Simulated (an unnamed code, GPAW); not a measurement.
## Optical response of a layer of SnS2 (model structure)

Aim: how much light one layer of SnS2 (model structure) absorbs, and at which energies. The cell was made here by substitution or stacking, whether or not such a phase is known. The cell is first relaxed with the unnamed code.

Program: GPAW 26.7.0. Level of theory: DFT, PBE, plane-wave PAW (GPAW data sets), scalar-relativistic, RPA, optical limit. Results are calculated unless marked as measured.

## Step 1: Set-up

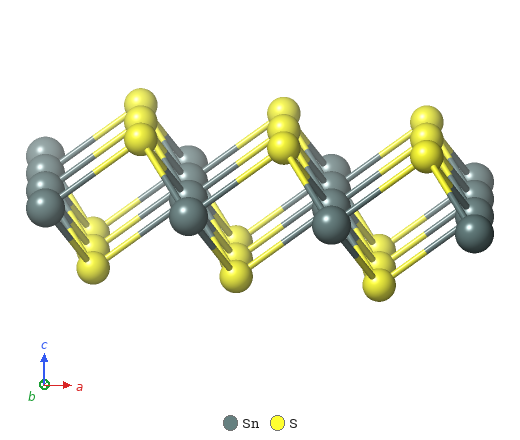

The starting structure, seen nearly edge on (tin teal, sulfur yellow). 3×3×1 cells are drawn. Some periodic images of atoms are drawn too.

The cell holds 3 atoms: 1 Sn and 2 S. Its edges and angles: a = 3.238 Å, b = 3.238 Å, c = 29.204 Å, α = 90.0°, β = 90.0°, γ = 120.0°. All Ti replaced by Sn in a single layer of TiS2. Vacuum lies along c. The height across the vacuum is the one that the program set for its solve, not the one typed.

## Step 2: Relaxation

Spectra hang on bond lengths, so the cell is first brought to its minimum.

This step: DFT, PBE, plane-wave PAW, default files, scalar-relativistic, relaxation (unnamed code).

File input.yaml:

```yaml
crystal:
  lattice:
    - [3.2377113504, 2.9e-09, 0.0]
    - [-1.6188556777, 2.8039402782, 0.0]
    - [0.0, 0.0, 18.8475]
  atoms:
    - { symbol: Sn, position: [0.0, 0.0, 0.5] }
    - { symbol: S, position: [0.3333333333, 0.6666666667, 0.42831817] }
    - { symbol: S, position: [0.6666666667, 0.3333333333, 0.57168183] }
  periodic: [true, true, false]
kpoints:
  mp_grid: { grid: [8, 8, 1] }
scf:
  occupations: { method: fermi_dirac, width: 0.05 }
hamiltonian:
  xc: pbe
output:
  forces: true
  stress: true
relax:
  f_tol: 0.02
  max_steps: 50
  cell: {}
```

Command:

```bash
> dft run input.yaml --threads 1 --pin off --max-ram 4096MiB --backend cpu --events-out ev --progress --plain --runs-dir out
```

Numbers of over 12 decimals in the logs are rounded to 6 here.

The log of the run:

```text
Warning: crystal.periodic: the lattice vector that does not repeat stood 0.000° off the slab's normal, 18.848 Å along it as the deck builds it. The run solves the slab on a vector along the normal, 29.204 Å long, with every atom where it was (on the deck's vector they left 16.15 Å outside them, and the widest stretch free of ions among them is 1.35 Å). A fractional position that the run reports is one of the run's ce [...]
crystal.periodic: the lattice vector that does not repeat stood 0.000° off the slab's normal, 18.848 Å along it as the deck builds it. The run solves the slab on a vector along the normal, 29.204 Å long, with every atom where it was (on the deck's vector they left 16.15 Å outside them, and the widest stretch free of ions among them is 1.35 Å). A fractional position that the run reports is one of the run's cell, which [...]
Engine: dft, aarch64-unknown-linux-gnu
Pseudopotentials: kind: paw
Pseudopotential: Sn, paw, valence charge 14, recommended cutoff 420 eV (normal), Sn.paw
Pseudopotential: S, paw, valence charge 6, recommended cutoff 420 eV (normal), S.paw
Functional definition: PBE
  parameter kappa = 0.804
  parameter beta = 0.066725
  exchange = pbe_x(kappa = kappa, mu = beta*pi^2/3)
  correlation = pbe_c(beta = beta)
Crystal: 3 atoms, lattice volume = 265.125 Å³
Basis set: ecut = 420 eV, 5293 PW (Γ), exchange–correlation on 48×48×400 points (8 copies of the dense FFT grid, shifted against one another)
Bands: 17, of which v1, the nominal top of the filled ones, is band 13 counted from 1 (12 counted from 0)
Symmetry: 12 space group operations
Space group: P-3m1 (ITA 164), of the structure as read, at distance tolerance 6.4e-5 Å
k-points: 10 of 64
Non-local potential: Sn, projectors of the file, l = 0: 2, l = 1: 2, l = 2: 2, l = 3: 2
Non-local potential: S, projectors of the file, l = 0: 2, l = 1: 2, l = 2: 2
PAW form: soft (Blöchl's): semilocal exchange-correlation on the pseudo side does not see the compensation charge
PAW one-centre angular grid: Sn, 590 points (default); XC on 64 Gauss nodes
PAW one-centre angular grid: S, 110 points (default); XC on 64 Gauss nodes
Initial density: superposition of atomic densities (neutral atoms: chi_scale 0, normalization atom), corrected by the library's trained network
Initial wavefunctions: pseudopotential atomic-orbital guess
Functional: x = pbe(κ = 0.804, μ = 0.219515), c = pbe(β = 0.066725)
SCF iter   1: F=—  HF=-7826.577928 eV  |F-HF|=—  |Δ(HF+E_count)|=         —  Δρ=1.12e-3  dr2=3.38e-3  ethr=1.77e-3  ⟨swp⟩=17.9  Hψ=1999  notcnv=0
preconditioner: auto → none  [insulator: Δε(μ)=2.000 eV  Ē_g=17.452 eV  σ=0.050 eV  W_gap=1.00  n_scr=16 (ndim 8)  ℏωp=11.6 eV  f_vac=0.774  D(μ)=0.00/eV (n_scr^D=0)  ε∞_Penn≈1.4]
SCF iter   2: F=—  HF=-7826.575831 eV  |F-HF|=—  |Δ(HF+E_count)|=   2.10e-3  Δρ=5.45e-4  dr2=6.87e-4  ethr=1.30e-5  ⟨swp⟩=3.7  Hψ=628  notcnv=0
SCF iter   3: F=—  HF=-7826.576467 eV  |F-HF|=—  |Δ(HF+E_count)|=   6.36e-4  Δρ=2.10e-4  dr2=1.39e-4  ethr=2.64e-6  ⟨swp⟩=3.4  Hψ=416  notcnv=0
SCF iter   4: F=—  HF=-7826.577007 eV  |F-HF|=—  |Δ(HF+E_count)|=   5.40e-4  Δρ=9.46e-5  dr2=6.84e-5  ethr=5.35e-7  ⟨swp⟩=4.2  Hψ=446  notcnv=0
SCF iter   5: F=—  HF=-7826.576956 eV  |F-HF|=—  |Δ(HF+E_count)|=   5.17e-5  Δρ=3.86e-5  dr2=3.20e-6  ethr=2.63e-7  ⟨swp⟩=3.8  Hψ=333  notcnv=0
SCF iter   6: F=—  HF=-7826.576967 eV  |F-HF|=—  |Δ(HF+E_count)|=   1.17e-5  Δρ=1.25e-5  dr2=3.85e-7  ethr=1.23e-8  ⟨swp⟩=3.3  Hψ=425  notcnv=0
SCF iter   7: F=-7826.576967 eV  HF=-7826.576967 eV  |F-HF|=4.85e-9  |Δ(HF+E_count)|=   2.08e-8  Δρ=1.90e-6  dr2=1.18e-8  ethr=3.85e-10  ⟨swp⟩=8.0  Hψ=975  notcnv=0
SCF 1 converged in 7 iterations: F = -7826.576967 eV  dr2 = 1.18e-8
  greatest PAW one-centre occupation: 0.994 electrons in one spin orbital (limit 2), on the Sn atom at site 0 (counted from 0), in its partial waves of l = 2
relax step   1: F+E_penalty+E_count = -7826.57696735 eV  Δ(F+E_penalty+E_count) = +0.000e0 eV  max|allowed force component| = 5.724e0 eV/Å  Δτ_max = 0.0000 Å  P = +35.150 N/m  Ω = 265.125 Å³  fix = [c, alpha, beta]  reactions: c +0.000 N/m  (7 SCF iters, dr2 threshold 1.00e-7 eV, accepted)
Crystal: 3 atoms, lattice volume = 279.773 Å³
Basis set: ecut = 420 eV, 5533 PW (Γ), exchange–correlation on 48×48×400 points (8 copies of the dense FFT grid, shifted against one another)
Initial density: handed on by an earlier stage of this run
Initial wavefunctions: those handed on with the density
iter 1 solved again at ethr=8.57e-4 eV; its pass at ethr=3.10e-3 eV (dr2=2.23e-1 eV) is discarded
SCF iter   1: F=—  HF=-7828.623209 eV  |F-HF|=—  |Δ(HF+E_count)|=         —  Δρ=6.71e-3  dr2=2.23e-1  ethr=8.57e-4  ⟨swp⟩=1.7  Hψ=1710  notcnv=0
preconditioner: auto → none  [insulator: Δε(μ)=1.292 eV  Ē_g=16.456 eV  σ=0.050 eV  W_gap=1.00  n_scr=16 (ndim 8)  ℏωp=11.3 eV  f_vac=0.761  D(μ)=0.00/eV (n_scr^D=0)  ε∞_Penn≈1.5]
SCF iter   2: F=—  HF=-7828.589451 eV  |F-HF|=—  |Δ(HF+E_count)|=   3.38e-2  Δρ=3.26e-3  dr2=1.13e-1  ethr=8.57e-4  ⟨swp⟩=4.9  Hψ=415  notcnv=0
SCF iter   3: F=—  HF=-7828.565381 eV  |F-HF|=—  |Δ(HF+E_count)|=   2.41e-2  Δρ=1.86e-3  dr2=1.06e-2  ethr=4.35e-4  ⟨swp⟩=3.7  Hψ=368  notcnv=0
SCF iter   4: F=—  HF=-7828.564019 eV  |F-HF|=—  |Δ(HF+E_count)|=   1.36e-3  Δρ=6.80e-4  dr2=8.37e-4  ethr=4.09e-5  ⟨swp⟩=2.9  Hψ=328  notcnv=0
SCF iter   5: F=—  HF=-7828.564121 eV  |F-HF|=—  |Δ(HF+E_count)|=   1.02e-4  Δρ=1.11e-4  dr2=1.72e-5  ethr=3.22e-6  ⟨swp⟩=3.1  Hψ=336  notcnv=0
SCF iter   6: F=—  HF=-7828.564091 eV  |F-HF|=—  |Δ(HF+E_count)|=   3.04e-5  Δρ=2.29e-5  dr2=1.62e-6  ethr=6.62e-8  ⟨swp⟩=3.5  Hψ=423  notcnv=0
SCF iter   7: F=-7828.564090 eV  HF=-7828.564090 eV  |F-HF|=1.08e-8  |Δ(HF+E_count)|=   4.06e-7  Δρ=3.34e-6  dr2=1.52e-8  ethr=1.15e-9  ⟨swp⟩=8.2  Hψ=939  notcnv=0
SCF 2 converged in 7 iterations: F = -7828.564090 eV  dr2 = 1.52e-8
relax step   2: F+E_penalty+E_count = -7828.56409024 eV  Δ(F+E_penalty+E_count) = -1.987e0 eV  max|allowed force component| = 8.941e-1 eV/Å  Δτ_max = 0.1957 Å  P = +16.341 N/m  Ω = 279.773 Å³  energy of the carried Pulay correction = -2.483e-3 eV  fix = [c, alpha, beta]  reactions: c +0.000 N/m  (7 SCF iters, dr2 threshold 3.00e-7 eV, accepted)
Crystal: 3 atoms, lattice volume = 307.246 Å³
Basis set: ecut = 420 eV, 5983 PW (Γ), exchange–correlation on 48×48×400 points (8 copies of the dense FFT grid, shifted against one another)
iter 1 solved again at ethr=1.45e-4 eV; its pass at ethr=3.10e-3 eV (dr2=3.76e-2 eV) is discarded
SCF iter   1: F=—  HF=-7829.208282 eV  |F-HF|=—  |Δ(HF+E_count)|=         —  Δρ=3.02e-3  dr2=3.86e-2  ethr=1.45e-4  ⟨swp⟩=2.9  Hψ=1714  notcnv=0
preconditioner: auto → none  [insulator: Δε(μ)=1.467 eV  Ē_g=16.282 eV  σ=0.050 eV  W_gap=1.00  n_scr=16 (ndim 8)  ℏωp=10.8 eV  f_vac=0.767  D(μ)=0.00/eV (n_scr^D=0)  ε∞_Penn≈1.4]
SCF iter   2: F=—  HF=-7829.195023 eV  |F-HF|=—  |Δ(HF+E_count)|=   1.33e-2  Δρ=1.07e-3  dr2=4.53e-3  ethr=1.45e-4  ⟨swp⟩=2.4  Hψ=275  notcnv=0
SCF iter   3: F=—  HF=-7829.195004 eV  |F-HF|=—  |Δ(HF+E_count)|=   1.91e-5  Δρ=4.99e-4  dr2=2.78e-3  ethr=1.74e-5  ⟨swp⟩=3.5  Hψ=367  notcnv=0
SCF iter   4: F=—  HF=-7829.194398 eV  |F-HF|=—  |Δ(HF+E_count)|=   6.07e-4  Δρ=2.12e-4  dr2=1.14e-4  ethr=1.07e-5  ⟨swp⟩=2.6  Hψ=237  notcnv=0
SCF iter   5: F=—  HF=-7829.194339 eV  |F-HF|=—  |Δ(HF+E_count)|=   5.89e-5  Δρ=6.55e-5  dr2=7.62e-6  ethr=4.38e-7  ⟨swp⟩=3.5  Hψ=347  notcnv=0
SCF iter   6: F=-7829.194345 eV  HF=-7829.194344 eV  |F-HF|=1.09e-7  |Δ(HF+E_count)|=   5.51e-6  Δρ=1.06e-5  dr2=2.39e-7  ethr=1.15e-9  ⟨swp⟩=6.1  Hψ=1088  notcnv=0
SCF 3 converged in 6 iterations: F = -7829.194345 eV  dr2 = 2.39e-7
  greatest PAW one-centre occupation: 0.993 electrons in one spin orbital (limit 2), on the Sn atom at site 0 (counted from 0), in its partial waves of l = 2
relax step   3: F+E_penalty+E_count = -7829.19434452 eV  Δ(F+E_penalty+E_count) = -6.303e-1 eV  max|allowed force component| = 5.770e-1 eV/Å  Δτ_max = 0.0388 Å  P = +7.805 N/m  Ω = 307.246 Å³  energy of the carried Pulay correction = -6.798e-3 eV  fix = [c, alpha, beta]  reactions: c +0.000 N/m  (6 SCF iters, dr2 threshold 3.00e-7 eV, accepted)
[...]
relax step   4: F+E_penalty+E_count = -7829.44389236 eV  Δ(F+E_penalty+E_count) = -2.495e-1 eV  max|allowed force component| = 1.541e-1 eV/Å  Δτ_max = 0.0199 Å  P = +1.925 N/m  Ω = 334.052 Å³  energy of the carried Pulay correction = -1.063e-2 eV  fix = [c, alpha, beta]  reactions: c +0.000 N/m  (7 SCF iters, dr2 threshold 3.00e-7 eV, accepted)
[...]
relax step   5: F+E_penalty+E_count = -7829.46390828 eV  Δ(F+E_penalty+E_count) = -2.002e-2 eV  max|allowed force component| = 2.948e-2 eV/Å  Δτ_max = 0.0063 Å  P = +0.328 N/m  Ω = 343.522 Å³  energy of the carried Pulay correction = -1.191e-2 eV  fix = [c, alpha, beta]  reactions: c +0.000 N/m  (6 SCF iters, dr2 threshold 3.00e-7 eV, accepted)
[...]
relax step   6: F+E_penalty+E_count = -7829.46433184 eV  Δ(F+E_penalty+E_count) = -4.236e-4 eV  max|allowed force component| = 6.541e-3 eV/Å  Δτ_max = 0.0002 Å  P = -0.000 N/m  Ω = 345.500 Å³  energy of the carried Pulay correction = -1.217e-2 eV  fix = [c, alpha, beta]  reactions: c -0.000 N/m  (5 SCF iters, dr2 threshold 1.66e-7 eV, accepted)
[...]
relax step   7: F+E_penalty+E_count = -7829.47724896 eV  Δ(F+E_penalty+E_count) = -1.292e-2 eV  max|allowed force component| = 1.422e-2 eV/Å  Δτ_max = 0.0000 Å  P = +0.102 N/m  Ω = 345.500 Å³  fix = [c, alpha, beta]  reactions: c +0.000 N/m  stress off target by 1.02e-1 N/m on what of the cell is left free  SCF on the basis re-selected at this cell (its energy is not comparable with the rows above)  (7 SCF iters)
[...]
relax step   8: F+E_penalty+E_count = -7829.47735826 eV  Δ(F+E_penalty+E_count) = -1.093e-4 eV  max|allowed force component| = 7.062e-4 eV/Å  Δτ_max = 0.0029 Å  P = +0.015 N/m  Ω = 346.381 Å³  energy of the carried Pulay correction = -4.422e-5 eV  fix = [c, alpha, beta]  reactions: c +0.000 N/m  (5 SCF iters, dr2 threshold 1.62e-8 eV, accepted)
iter 1 solved again at ethr=9.17e-7 eV; its pass at ethr=3.10e-3 eV (dr2=2.38e-4 eV) is discarded
SCF iter   1: F=—  HF=-7829.477460 eV  |F-HF|=—  |Δ(HF+E_count)|=         —  Δρ=2.78e-6  dr2=1.93e-8  ethr=9.17e-7  ⟨swp⟩=4.3  Hψ=2303  notcnv=0
eigensolver tolerance schedule: the retry pair's looser diagonalisation over-reported the residual by 12369.27 of it (diagonalisation noise at an unbounded share of the residual, at the tolerance the schedule requests for it); recorded, not acted on — ethr = c·dr2/N_el stays at c = 1.0e-1
preconditioner: auto → none  [insulator: Δε(μ)=1.573 eV  Ē_g=15.888 eV  σ=0.050 eV  W_gap=1.00  n_scr=16 (ndim 8)  ℏωp=10.2 eV  f_vac=0.767  D(μ)=0.00/eV (n_scr^D=0)  ε∞_Penn≈1.4]
SCF iter   2: F=—  HF=-7829.477404 eV  |F-HF|=—  |Δ(HF+E_count)|=   5.70e-5  Δρ=1.57e-6  dr2=1.03e-8  ethr=7.41e-11  ⟨swp⟩=5.6  Hψ=652  notcnv=0
SCF iter   3: F=—  HF=-7829.477404 eV  |F-HF|=—  |Δ(HF+E_count)|=   1.26e-7  Δρ=9.19e-7  dr2=1.18e-9  ethr=3.95e-11  ⟨swp⟩=2.5  Hψ=244  notcnv=0
SCF iter   4: F=—  HF=-7829.477404 eV  |F-HF|=—  |Δ(HF+E_count)|=   1.66e-7  Δρ=4.15e-7  dr2=3.10e-10  ethr=4.55e-12  ⟨swp⟩=2.7  Hψ=321  notcnv=0
SCF iter   5: F=—  HF=-7829.477404 eV  |F-HF|=—  |Δ(HF+E_count)|=   9.61e-8  Δρ=6.84e-8  dr2=2.25e-11  ethr=1.19e-12  ⟨swp⟩=3.4  Hψ=307  notcnv=0
SCF iter   6: F=-7829.477404 eV  HF=-7829.477404 eV  |F-HF|=4.00e-11  |Δ(HF+E_count)|=   4.41e-9  Δρ=2.90e-8  dr2=2.15e-12  ethr=1.00e-12  ⟨swp⟩=8.2  Hψ=969  notcnv=0
SCF 9 converged in 6 iterations: F = -7829.477404 eV  dr2 = 2.15e-12
relax step   9: F+E_penalty+E_count = -7829.47740390 eV  Δ(F+E_penalty+E_count) = -4.564e-5 eV  max|allowed force component| = 7.338e-4 eV/Å  Δτ_max = 0.0000 Å  P = +0.015 N/m  Ω = 346.381 Å³  fix = [c, alpha, beta]  reactions: c +0.000 N/m  stress off target by 1.49e-2 N/m on what of the cell is left free  SCF on the basis re-selected at this cell (its energy is not comparable with the rows above)  (6 SCF iters)
basis re-selected at this cell: Δ(F+E_penalty+E_count) = -4.564e-5 eV, ΔP = +0.000 N/m vs the last step (what re-selecting the basis moved, of the pressure what is left beyond the Pulay correction that the steps carried, after the strain that the cell walked since its last selection, with what the two solves' SCF thresholds leave and, on support functions, any second-order correction that the steps lacked; it is no m [...]
SCF converged after 6 iterations
Free energy (F): -7829.477404 eV
Harris-Foulkes:  -7829.477404 eV  (|F-HF|=4.00e-11)
Internal energy: -7829.477404 eV  (E = F + TS)
E sigma→0 (E₀):  -7829.477404 eV
Entropy (-TS):   -0.000000 eV (-0.000 meV/atom)
Fermi energy:    -6.016009 eV
--- Per-component energies (eV) ---
  E_band       = -458.810636
  E_kinetic    = 399.099670
  E_local      = -32079.925900  (includes V_loc(G=0)·N_el)
  E_nonlocal   = 26.841496
  E_hartree    = 15918.896542
  E_xc         = -574.024604
  E_vxc        = -267.796701  (∫ρ·V_xc dr)
  E_paw        = -5343.135414  (= ΣΔE_a)
  E_vpaw       = -374.822270  (= ΣTr[D̂ρ^β])
  E_aug_tail   = 0.000003  (compensation charges beyond the density's cutoff)
  E_ewald      = 13822.770802
  E_smearing   = -0.000000  (= −TS)
  E_closure    = -0.000000  (closes the sum)
  Σ components = -7829.477404   (vs F -7829.477404, Δ=0.00e0)
--- Forces (eV/Å), atoms counted from 1 ---
  atom   1  Sn    -0.00000000     0.00000000     0.00000000
  atom   2  S      0.00000000     0.00000000     0.00073382
  atom   3  S     -0.00000000    -0.00000000    -0.00073382
  max |Σ_I F_I| component: 7.30e-31 eV/Å
--- 2D stress c σ (N/m, compression-positive) ---
        0.014863      -0.000000      -0.000000
       -0.000000       0.014863       0.000000
       -0.000000       0.000000       0.000000
  P = ½ c Tr σ = 0.0149 N/m
--- Relaxed structure (7 steps of the walk, 7 accepted, 2 SCFs on fresh bases) ---
  F+E_penalty+E_count = -7829.47740390 eV   max|allowed force component| = 7.338e-4 eV/Å   (the final SCF, on the basis selected at the relaxed cell)
  cell:  # Å, volume = 346.3809 Å³
    - [3.700750, 3.307169508867797e-9, 0]
    - [-1.850375, 3.204944, 0]
    - [0, 0, 29.204093]
  atoms:
    - { symbol: Sn, position: [0, 0, 0.322686] }
    - { symbol: S, position: [0.333333, 0.666667, 0.272055] }
    - { symbol: S, position: [0.666667, 0.333333, 0.373317] }
```

Run time: 30 s. Hardware: 1 thread of Arm Neoverse V1, shared host; peak memory 0.47 GiB.

With the open boundary the program solves in a cell lengthened to 29.2 Å along the normal; volumes below are of that cell.

The steps of the relaxation:

| step | energy less that of the first step (eV) | largest force component (eV/Å) | volume (Å³) |
| --- | --- | --- | --- |
| 1 | 0.0000 | 5.7239 | 265.12 |
| 2 | -1.9871 | 0.8941 | 279.77 |
| 3 | -2.6174 | 0.5770 | 307.25 |
| 4 | -2.8669 | 0.1541 | 334.05 |
| 5 | -2.8869 | 0.0295 | 343.52 |
| 6 | -2.8874 | 0.0065 | 345.50 |
| 7* | -2.9003 | 0.0142 | 345.50 |
| 8 | -2.9004 | 0.0007 | 346.38 |
| 9* | -2.9004 | 0.0007 | 346.38 |

Relaxation steps marked * repeat the geometry before them on a plane-wave basis chosen anew for their cell, so energy and pressure can jump there.

Forces are held to the 12 operations that the run works with; a distortion that breaks them can't arise in this run.

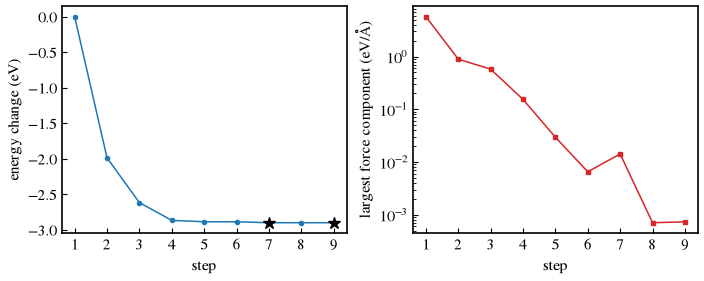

Energy and largest force along the relaxation. Stars mark steps on a basis chosen anew.

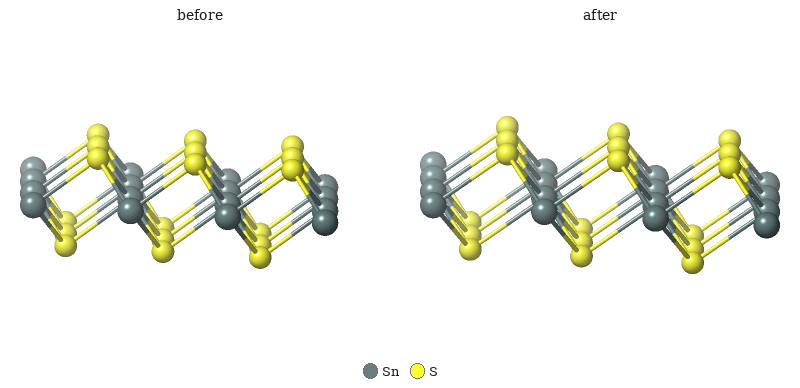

The structure before and after the relaxation, drawn at the same scale.

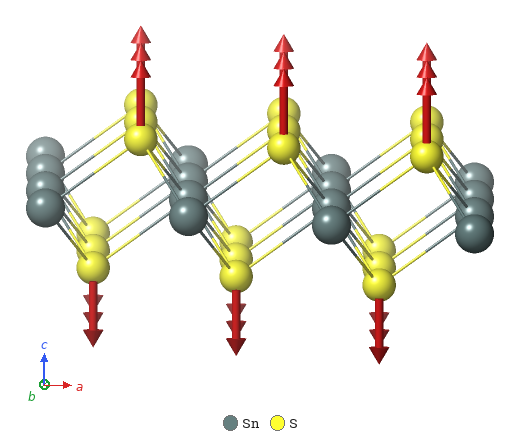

Displacements in the relaxation, exaggerated, measured against the changing cell; the longest in the cell stands for 0.13 Å. 3×3×1 cells are drawn. Some periodic images of atoms are drawn too.

| cell as run | before | after | change |
| --- | --- | --- | --- |
| a (Å) | 3.238 | 3.701 | +14.3 % |
| b (Å) | 3.238 | 3.701 | +14.3 % |

The atoms that moved most (Å, along periodic axes as changes of fractional coordinates times the final cell, across vacuum about the mean position):

```csv
atom,dx,dy,dz,length
S2,0.000,0.000,-0.128,0.128
S3,0.000,0.000,0.128,0.128
```

Final coordinates:

```cif
data_structure
_symmetry_space_group_name_H-M 'P 1'
_symmetry_Int_Tables_number 1
_cell_length_a 3.7008
_cell_length_b 3.7008
_cell_length_c 29.2041
_cell_angle_alpha 90.000
_cell_angle_beta 90.000
_cell_angle_gamma 120.000
_cell_volume 346.38
loop_
_atom_site_label
_atom_site_type_symbol
_atom_site_fract_x
_atom_site_fract_y
_atom_site_fract_z
_atom_site_occupancy
Sn1 Sn 0.00000 0.00000 0.32269 1
S2 S 0.33333 0.66667 0.27206 1
S3 S 0.66667 0.33333 0.37332 1
```

The relaxation ends with a largest force component of 7.3e-4 eV/Å.

[end of part 1 of 2]

[Machine, clock and banner lines and Python warnings are left out of the logs.]

[Logs are printed without paths, hosts, clocks, repeated set-up lines and the standing remarks that a program may print on its own settings, such as how far it seeks lower states.]

[Hosts, paths, dates, database ids (printed as entryN), source tags and the programs' standing remarks are cut or masked in the printed files.]
